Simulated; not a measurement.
**CH₂Se (triplet): one geometry, many settings**

What do other methods and options give for CH₂Se (triplet) at this geometry, and how long do they take?

Method: the settings change from run to run; program: unnamed code, Gaussian basis.

29 further runs of the same task are left out: 13 that didn't finish, 16 set aside as unsound or not needed.

## 1. The system

The geometry is a PBE0/def2-TZVP stationary point (not a proven minimum). No spin-orbit coupling is included. The filled d shell of Se may be among the frozen orbitals whatever the setting's name suggests; the logs give the count.

4 atoms, charge 0, spin multiplicity 3.

Atoms are counted from 1 here; the program's logs count them from 0.

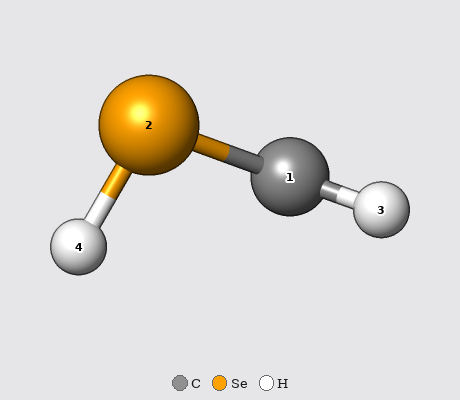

The structure; carbon grey, selenium orange, hydrogen white; atoms are numbered from 1 in the order of the file.

## 2. CCSD(T)/cc-pVDZ

The input, in.yaml:

```yaml
crystal:
  periodic: [false, false, false]
  atoms:
    - {symbol: C, position_ang: [-0.138178, 0.063138, 1.556475]}
    - {symbol: Se, position_ang: [0.012399, -0.027633, -0.259811]}
    - {symbol: H, position_ang: [0.619602, -0.016251, 2.330305]}
    - {symbol: H, position_ang: [0.055644, 1.428588, -0.524289]}
basis:
  gaussian: {orbitals: cc-pVDZ, point_charges: [{charge: 0.50, position_ang: [5.467, -0.712, 0.722]}]}
magnetization: {spin_polarized: true, initial_magnetization: 2}
hamiltonian: {xc: {name: B3LYP}}
correlation: {method: ccsd_t, electrons: valence}
```

The run is started by

```
dft run in.yaml --threads 1 --pin off --events-out ev --progress --plain --max-ram 2393MiB
```

Log (excerpt; [...] marks lines left out):

```text
Functional definition: B3LYP
  name "B3LYP"
  cite "Stephens, Devlin, Chabalowski & Frisch, J. Phys. Chem. 98, 11623 (1994) doi:10.1021/j100096a001"
  cite "Becke, Phys. Rev. A 38, 3098 (1988) doi:10.1103/PhysRevA.38.3098"
  cite "Lee, Yang & Parr, Phys. Rev. B 37, 785 (1988) doi:10.1103/PhysRevB.37.785"
  cite "Vosko, Wilk & Nusair, Can. J. Phys. 58, 1200 (1980) doi:10.1139/p80-159"
[...]
547 factors; integrals over basis functions are off by at most 1.2e-3 eV
[...]
mean field -66415.56069916 eV, -2440.7268376101 hartree, gradient 5.9e-6 eV, S^2 2.008063; 0 other end points of the search recorded, 0 dependent functions left out
10 core orbitals not correlated: weight in the atoms' cores, before any rotation towards them, 1.000 or more for the frozen orbitals, at most 0.000 for the correlated occupied ones
reference -66360.99519297 eV, -2438.7215922437 hartree; 12, 10 occupied and 29, 31 virtual orbitals, 547 factors
second order -6.56248959 eV of doubles, -0.34996756 eV of singles
cycle   1  -7.12912418 eV  change   -2.2e-1 eV  update   6.9e-2
[...]
cycle   9  -7.38517485 eV  change    1.6e-5 eV  update   2.4e-5
perturbative correction -0.22932488 eV, -0.0084275337 hartree
Total energy: -66368.60969270 eV, -2439.0014199475 hartree
```

Run time: 9 s. Hardware: 1 thread of AMD EPYC, shared host.

From the report: ⟨S²⟩ of the determinant 2.008 (pure triplet: 2.00); correlation -7.6145 eV; T1 0.013; largest double amplitude 0.03. The orbitals are Kohn-Sham ones, so correlation energy and T1 don't compare with those on Hartree-Fock orbitals.

## 3. MP2 on UHF/cc-pVDZ

in.yaml: that of step 2 with these lines changed.

```diff
@@ -8,5 +8,5 @@
 basis:
-  gaussian: {orbitals: cc-pVDZ, point_charges: [{charge: 0.50, position_ang: [5.467, -0.712, 0.722]}]}
+  gaussian: {orbitals: cc-pVDZ}
 magnetization: {spin_polarized: true, initial_magnetization: 2}
-hamiltonian: {xc: {name: B3LYP}}
-correlation: {method: ccsd_t, electrons: valence}
+correlation: {method: mp2, electrons: valence}
+scf: {lower_state_search: full}
```

Same command.

Log (excerpt; [...] marks lines left out):

```text
Functional definition: HF
  name "HF"
  cite "Fock, Z. Phys. 61, 126 (1930) doi:10.1007/BF01340294"
  parent pbe
[...]
547 factors; integrals over basis functions are off by at most 1.2e-3 eV
[...]
mean field -66361.55189336 eV, -2438.7420506056 hartree, gradient 1.9e-6 eV, S^2 2.027219; 2 other end points of the search recorded, 0 dependent functions left out
10 core orbitals not correlated: weight in the atoms' cores, before any rotation towards them, 1.000 or more for the frozen orbitals, at most 0.000 for the correlated occupied ones
reference -66361.55189336 eV, -2438.7420506056 hartree; 12, 10 occupied and 29, 31 virtual orbitals, 547 factors
second order -6.03977626 eV of doubles, -0.00000000 eV of singles
Total energy: -66367.59166962 eV, -2438.9640082893 hartree
```

Wall time 3.4 s (1 thread of AMD EPYC, shared host).

From the report: ⟨S²⟩ of the determinant 2.027 (pure triplet: 2.00).

## 4. BCCD on ROHF/6-31G*

in.yaml: that of step 3 with these lines changed.

```diff
@@ -8,5 +8,5 @@
 basis:
-  gaussian: {orbitals: cc-pVDZ}
-magnetization: {spin_polarized: true, initial_magnetization: 2}
-correlation: {method: mp2, electrons: valence}
-scf: {lower_state_search: full}
+  gaussian: {orbitals: "6-31G*"}
+magnetization: {spin_polarized: false, initial_magnetization: 2}
+correlation: {method: bccd, electrons: outside_noble_gas}
+accuracy: high
```

Launched as before.

Log (excerpt; [...] marks lines left out):

```text
Functional definition: HF
  name "HF"
  cite "Fock, Z. Phys. 61, 126 (1930) doi:10.1007/BF01340294"
  parent pbe
[...]
997 factors; integrals over basis functions are off by at most 4.7e-9 eV
[...]
mean field -66353.80014339 eV, -2438.4571790485 hartree, gradient 2.9e-8 eV, S^2 2.000000; 0 other end points of the search recorded, 0 dependent functions left out
15 core orbitals not correlated: weight in the atoms' cores, before any rotation towards them, 1.000 or more for the frozen orbitals, at most 0.000 for the correlated occupied ones
reference -66353.80014339 eV, -2438.4571790485 hartree; 7, 5 occupied and 32, 34 virtual orbitals, 997 factors
second order -5.25993132 eV of doubles, -0.09519794 eV of singles
cycle   1  -5.95404385 eV  change   -6.0e-1 eV  update   7.4e-2
[...]
cycle  25  -6.20613988 eV  change   3.1e-10 eV  update  8.3e-10
Total energy: -66360.00628328 eV, -2438.6852504826 hartree
```

Run time: 12 s. Hardware: 1 thread of AMD EPYC, shared host.

From the report: correlation -6.2061 eV; largest double amplitude 0.03.

## 5. CASSCF(4,4)/STO-3G

in.yaml: that of step 4 with these lines changed.

```diff
@@ -8,5 +8,6 @@
 basis:
-  gaussian: {orbitals: "6-31G*"}
+  gaussian: {orbitals: STO-3G}
 magnetization: {spin_polarized: false, initial_magnetization: 2}
-correlation: {method: bccd, electrons: outside_noble_gas}
+correlation: {active_space: {window: {electrons: 4, orbitals: 4}, states: [{multiplicity: 3, weights: [1, 0.5, 0.5, 1]}, {multiplicity: 5, weights: [1]}]}}
 accuracy: high
+scf: {lower_state_search: full}
```

The command is unchanged.

Log (excerpt; [...] marks lines left out):

```text
Functional definition: HF
  name "HF"
  cite "Fock, Z. Phys. 61, 126 (1930) doi:10.1007/BF01340294"
  parent pbe
[...]
348 factors; integrals over basis functions are off by at most 1.1e-8 eV
[...]
mean field -65633.79109410 eV, -2411.9973345268 hartree, gradient 3.9e-8 eV, S^2 2.000000; 5 other end points of the search recorded, 0 dependent functions left out
reference -65633.79109410 eV, -2411.9973345268 hartree; 22, 20 occupied and 3, 5 virtual orbitals, 348 factors
state -65633.55783826 eV, -2411.9887625328 hartree
state -65627.26375266 eV, -2411.7574591531 hartree
state -65626.14108494 eV, -2411.7162018756 hartree
state -65625.81506577 eV, -2411.7042208920 hartree
state -65625.45177530 eV, -2411.6908702133 hartree
Total energy: -65627.88177453 eV, -2411.7801710381 hartree
```

It took 3.1 s on 1 thread of AMD EPYC, shared host.

From the report: 36 determinants; active occupations (of the averaged states) 1.38, 1.10, 1.00, 0.52.

## 6. CCSD/cc-pVDZ

The input, in.yaml:

```yaml
crystal:
  periodic: [false, false, false]
  atoms:
    - {symbol: C, position_ang: [-0.138178, 0.063138, 1.556475]}
    - {symbol: Se, position_ang: [0.012399, -0.027633, -0.259811]}
    - {symbol: H, position_ang: [0.619602, -0.016251, 2.330305]}
    - {symbol: H, position_ang: [0.055644, 1.428588, -0.524289]}
basis:
  gaussian: {orbitals: cc-pVDZ}
magnetization: {spin_polarized: true, initial_magnetization: 2}
hamiltonian: {xc: {name: PBE}}
correlation: {method: ccsd, electrons: outside_noble_gas, diis_vectors: 4}
scf: {lower_state_search: light}
```

The command is unchanged.

Log (excerpt; [...] marks lines left out):

```text
Functional definition: PBE
  name "PBE"
  cite "Perdew, Burke & Ernzerhof, Phys. Rev. Lett. 77, 3865 (1996) doi:10.1103/PhysRevLett.77.3865"
  parent pbe
[...]
547 factors; integrals over basis functions are off by at most 1.2e-3 eV
[...]
mean field -66403.27040082 eV, -2440.2751774769 hartree, gradient 1.3e-6 eV, S^2 2.006110; 1 other end points of the search recorded, 0 dependent functions left out
15 core orbitals not correlated: weight in the atoms' cores, before any rotation towards them, 1.000 or more for the frozen orbitals, at most 0.000 for the correlated occupied ones
reference -66360.76600423 eV, -2438.7131697129 hartree; 7, 5 occupied and 29, 31 virtual orbitals, 547 factors
second order -6.15373116 eV of doubles, -0.35059032 eV of singles
cycle   1  -6.76145396 eV  change   -2.6e-1 eV  update   6.9e-2
[...]
cycle  11  -7.01977275 eV  change   -3.6e-6 eV  update   1.1e-5
Total energy: -66367.78577699 eV, -2438.9711416033 hartree
```

It took 5.5 s on 1 thread of AMD EPYC, shared host.

From the report: ⟨S²⟩ of the determinant 2.006 (pure triplet: 2.00); correlation -7.0198 eV; T1 0.022; largest double amplitude 0.03. The orbitals are Kohn-Sham ones, so correlation energy and T1 don't compare with those on Hartree-Fock orbitals.

## 7. CASSCF(2,7)/cc-pVDZ

in.yaml: that of step 6 with these lines changed.

```diff
@@ -9,5 +9,5 @@
   gaussian: {orbitals: cc-pVDZ}
-magnetization: {spin_polarized: true, initial_magnetization: 2}
-hamiltonian: {xc: {name: PBE}}
-correlation: {method: ccsd, electrons: outside_noble_gas, diis_vectors: 4}
+magnetization: {spin_polarized: false, initial_magnetization: 2}
+correlation: {active_space: {window: {electrons: 2, orbitals: 7}, states: [{multiplicity: 3, weights: [1, 0.5, 1, 1]}]}}
 scf: {lower_state_search: light}
+output: {forces: true}
```

The command is unchanged.

Log (excerpt; [...] marks lines left out):

```text
Functional definition: HF
  name "HF"
  cite "Fock, Z. Phys. 61, 126 (1930) doi:10.1007/BF01340294"
  parent pbe
[...]
991 factors; integrals over basis functions are off by at most 2.3e-7 eV
[...]
mean field -66361.36589018 eV, -2438.7352151148 hartree, gradient 1.3e-6 eV, S^2 2.000000; 0 other end points of the search recorded, 0 dependent functions left out
reference -66361.36589018 eV, -2438.7352151148 hartree; 22, 20 occupied and 29, 31 virtual orbitals, 991 factors
state -66360.68601435 eV, -2438.7102301388 hartree
state -66355.23750387 eV, -2438.5100010719 hartree
state -66354.94572586 eV, -2438.4992784276 hartree
state -66354.40162702 eV, -2438.4792831643 hartree
[...]
Total energy: -66356.47203405 eV, -2438.5553692190 hartree
Atom 0 at    -0.138178     0.063138     1.556475 Å, force     1.014897    -0.052792     1.164200 eV/Å
Atom 1 at     0.012399    -0.027633    -0.259811 Å, force    -0.658792    -1.436496    -2.627343 eV/Å
Atom 2 at     0.619602    -0.016251     2.330305 Å, force    -0.448428     0.264396     1.364416 eV/Å
Atom 3 at     0.055644     1.428588    -0.524289 Å, force     0.092323     1.224892     0.098727 eV/Å
Dipole moment:     0.140944     0.017758     0.301354 e Å
```

It took 13 s on 1 thread of AMD EPYC, shared host.

From the report: 49 determinants; active occupations (of the averaged states) 0.74, 0.54, 0.46, 0.26, 0.00, 0.00, 0.00.

## 8. NEVPT2(6,5)/cc-pVDZ

in.yaml: that of step 7 with these lines changed.

```diff
@@ -10,4 +10,5 @@
 magnetization: {spin_polarized: false, initial_magnetization: 2}
-correlation: {active_space: {window: {electrons: 2, orbitals: 7}, states: [{multiplicity: 3, weights: [1, 0.5, 1, 1]}]}}
+hamiltonian: {pseudopotentials: {relativity: scalar}}
+correlation: {method: sc_nevpt2, electrons: outside_noble_gas, active_space: {window: {electrons: 6, orbitals: 5}, states: [{multiplicity: 3, weights: [0.5, 0.5]}, {multiplicity: 5, weights: [1]}], root: 0}}
+accuracy: high
 scf: {lower_state_search: light}
-output: {forces: true}
```

The command is unchanged.

Log (excerpt; [...] marks lines left out):

```text
Functional definition: HF
  name "HF"
  cite "Fock, Z. Phys. 61, 126 (1930) doi:10.1007/BF01340294"
  parent pbe
[...]
1062 factors; integrals over basis functions are off by at most 4.8e-9 eV
[...]
mean field -66958.03268412 eV, -2460.6623153569 hartree, gradient 3.6e-8 eV, S^2 2.000000; 0 other end points of the search recorded, 0 dependent functions left out
reference -66958.03268412 eV, -2460.6623153569 hartree; 22, 20 occupied and 29, 31 virtual orbitals, 1062 factors
state -66958.20202677 eV, -2460.6685385843 hartree
state -66953.59890710 eV, -2460.4993770566 hartree
state -66958.20202677 eV, -2460.6685385843 hartree; corrected -66963.81014215 eV, -2460.8746330234 hartree
state -66953.59890710 eV, -2460.4993770566 hartree; corrected -66959.49832321 eV, -2460.7161766000 hartree
state -66952.54128664 eV, -2460.4605102215 hartree
state -66952.54128664 eV, -2460.4605102215 hartree; corrected -66957.84868137 eV, -2460.6555533804 hartree
Total energy: -66963.81014215 eV, -2460.8746330234 hartree
Relativity: scalar
```

Run time: 9 s. Hardware: 1 thread of AMD EPYC, shared host.

From the report: 100 determinants; active occupations (of the averaged states) 1.99, 1.31, 1.08, 0.94, 0.68.

## 9. BCCD on ROHF/6-31G*

The input, in.yaml:

```yaml
crystal:
  periodic: [false, false, false]
  atoms:
    - {symbol: C, position_ang: [-0.138178, 0.063138, 1.556475]}
    - {symbol: Se, position_ang: [0.012399, -0.027633, -0.259811]}
    - {symbol: H, position_ang: [0.619602, -0.016251, 2.330305]}
    - {symbol: H, position_ang: [0.055644, 1.428588, -0.524289]}
basis:
  gaussian: {orbitals: "6-31G*"}
magnetization: {spin_polarized: false, initial_magnetization: 2}
correlation: {method: bccd, electrons: outside_noble_gas}
scf: {lower_state_search: light}
```

Launched as before.

Log (excerpt; [...] marks lines left out):

```text
Functional definition: HF
  name "HF"
  cite "Fock, Z. Phys. 61, 126 (1930) doi:10.1007/BF01340294"
  parent pbe
[...]
536 factors; integrals over basis functions are off by at most 8.9e-4 eV
[...]
mean field -66353.80003683 eV, -2438.4571751325 hartree, gradient 2.9e-6 eV, S^2 2.000000; 0 other end points of the search recorded, 0 dependent functions left out
[...]
15 core orbitals not correlated: weight in the atoms' cores, before any rotation towards them, 1.000 or more for the frozen orbitals, at most 0.000 for the correlated occupied ones
reference -66353.80003683 eV, -2438.4571751325 hartree; 7, 5 occupied and 32, 34 virtual orbitals, 536 factors
second order -5.25988619 eV of doubles, -0.09519778 eV of singles
cycle   1  -5.95402390 eV  change   -6.0e-1 eV  update   7.4e-2
[...]
cycle  12  -6.20612642 eV  change    3.3e-6 eV  update   6.6e-6
Total energy: -66360.00616325 eV, -2438.6852460716 hartree
```

Run time: 6 s. Hardware: 1 thread of AMD EPYC, shared host.

From the report: correlation -6.2061 eV; largest double amplitude 0.03.

## 10. FCI/STO-3G

in.yaml: that of step 9 with these lines changed.

```diff
@@ -8,5 +8,4 @@
 basis:
-  gaussian: {orbitals: "6-31G*"}
+  gaussian: {orbitals: STO-3G, fitting: {mean_field: def2-universal-jkfit}}
 magnetization: {spin_polarized: false, initial_magnetization: 2}
-correlation: {method: bccd, electrons: outside_noble_gas}
-scf: {lower_state_search: light}
+correlation: {method: fci, electrons: outside_noble_gas}
```

Same command.

Log:

```text
Functional definition: HF
  name "HF"
  cite "Fock, Z. Phys. 61, 126 (1930) doi:10.1007/BF01340294"
  parent pbe
  exchange = exact_x
  correlation = 0
377 factors; integrals over basis functions are off by at most 1.8e-2 eV
mean field evaluation 1: about -65632.5085 eV, gradient 9.1e0 eV
mean field evaluation 2: about -65633.6408 eV, gradient 3.3e0 eV
mean field evaluation 4: about -65633.7954 eV, gradient 1.6e-1 eV
mean field -65633.79582197 eV, -2411.9975082727 hartree, gradient 1.2e-6 eV, S^2 2.000000; 0 other end points of the search recorded, 0 dependent functions left out
mean field evaluation 8: about -65633.5470 eV, gradient 3.7e0 eV
15 core orbitals not correlated: weight in the atoms' cores, before any rotation towards them, 0.997 or more for the frozen orbitals, at most 0.001 for the correlated occupied ones
reference -65633.79582197 eV, -2411.9975082727 hartree; 7, 5 occupied and 3, 5 virtual orbitals, 377 factors
state -65635.73383960 eV, -2412.0687291071 hartree
Total energy: -65635.73383960 eV, -2412.0687291071 hartree
```

Wall time 1.1 s (1 thread of AMD EPYC, shared host).

From the report: 44,100 determinants, symmetry A.

## 11. All runs side by side

Where basis and cores are those of an earlier UCCSDT(Q)/cc-pVDZ run (-66368.2553 eV), and the state is the same kind, the miss against it is given.

```tsv
level	correlated	functions	energy (eV)	from UCCSDT(Q) (meV)	time
CCSD(T)/cc-pVDZ (beside a point charge, on B3LYP orbitals)	valence	51	-66368.6097		9 s
MP2 on UHF/cc-pVDZ	valence	51	-66367.5917		3.4 s
BCCD on ROHF/6-31G*	outside noble gas	54	-66360.0063		12 s
CASSCF(4,4)/STO-3G (mean of several states)		25	-65627.8818		3.1 s
CCSD/cc-pVDZ (on PBE orbitals)	outside noble gas	51	-66367.7858	469.5	5.5 s
CASSCF(2,7)/cc-pVDZ (mean of several states)		51	-66356.4720		13 s
NEVPT2(6,5)/cc-pVDZ (lowest root of an average, relativity set)	outside noble gas	51	-66963.8101		9 s
BCCD on ROHF/6-31G*	outside noble gas	54	-66360.0062		6 s
FCI/STO-3G	outside noble gas	25	-65635.7338		1.1 s
```

## 12. Outcome

```
quantity                                               value
    runs                                                   9
quickest                                   FCI/STO-3G, 1.1 s
 slowest  CASSCF(2,7)/cc-pVDZ (mean of several states), 13 s
```

**Reading.** Total energies in different bases, with other cores or another treatment of relativity can't be set against each other. CASSCF(2,7)/cc-pVDZ (mean of several states) took 11 times as long as FCI/STO-3G; the jobs differ in more than the method. Cores frozen from Kohn-Sham orbitals shift the total energy.
